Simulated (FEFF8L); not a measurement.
# EXAFS of CoPdO₂ at the Pd K edge

CoPdO₂ (space group R3̄m, No. 166), a = 2.845 Å and c = 17.880 Å. The EXAFS of the Pd atoms was computed with FEFF from the structure: scattering paths within 4.2 Å, amplitude factor 1. Left: the oscillations, weighted by k². Right: the size of their Fourier transform over k from 3 to 14.5 1/Å. Ticks at the foot mark the neighbours' distances.

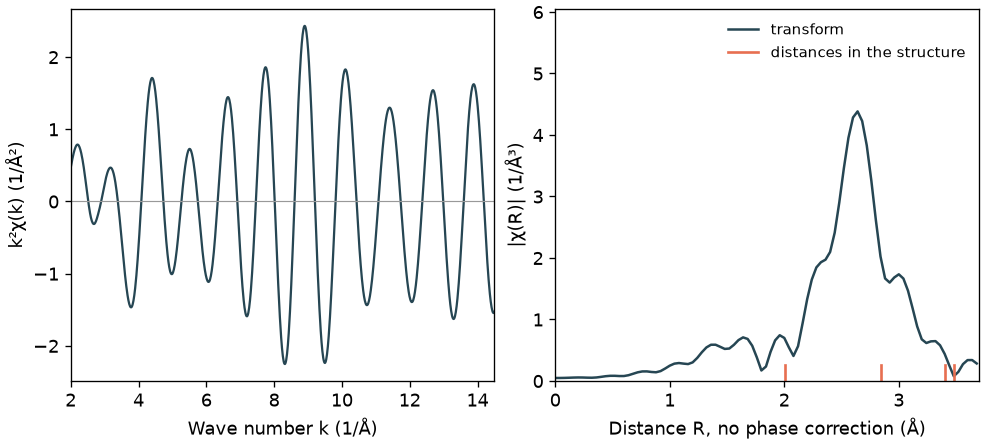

The nearest neighbours are two O at 2.01 Å, six Pd at 2.84 Å, six Co at 3.40 Å and 12 O at 3.48 Å. The transform's peaks needn't stand at these distances: no phase correction is made, shells interfere, scattering over several neighbours adds peaks of its own, and a heavy neighbour alone can give two peaks. The highest peak lies at 2.64 Å. The damping is that of 300 K in a Debye model with an assumed Debye temperature of 570 K. As all pairs share one Debye temperature, stiff bonds come out too soft and soft ones too stiff.

Run time: 24 s on 1 thread of Arm Neoverse N1, shared host (FEFF8L, EXAFS paths, CoPdO2, core hole full).
